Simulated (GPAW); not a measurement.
# Energy loss in ZnO at growing momentum

Zincite (ZnO), space group P6₃mc (No. 186), a = 3.249 Å and c = 5.206 Å. GPAW computed the loss function with PBE in the random-phase approximation, with local fields, on 12 × 12 × 6 k-points and with Lorentzian lines of 0.30 eV full width. Each curve belongs to one momentum that the fast electron hands over, and is widened by a Gaussian of 0.8 eV, much as a spectrometer would do.

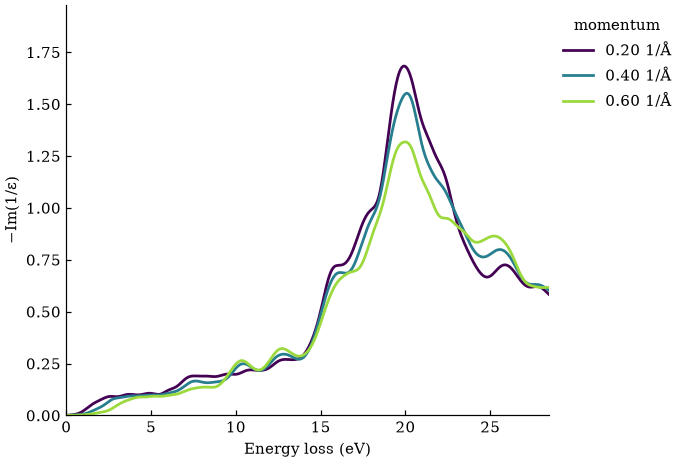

| momentum (1/Å) | highest point (eV) | its height |
| --- | --- | --- |
| 0.20 | 19.9 | 1.68 |
| 0.40 | 20.1 | 1.55 |
| 0.60 | 20.0 | 1.32 |

The highest point hardly moves, staying within 0.2 eV, while its height goes from 1.68 to 1.32. The momentum points along the main axis.

Small ripples in the curves can come from the mesh.

Measured cost of this study's runs, whether or not they are used above (GPAW, PBE, ZnO, 4 atoms, cutoff 400 eV), all on 1 thread of Intel Xeon Platinum 8488C (Sapphire Rapids), shared host:

| run | k-mesh | local-field cutoff | wall time |
| --- | --- | --- | --- |
| SCF | 8×8×5 | – | 11 s |
| states at fixed density | 12×12×6 | – | 73 s |
| loss spectrum | 12×12×6 | 30 eV | 16 s |

Each time is that of one step. Some steps read the files of earlier runs, which need not all be listed here.
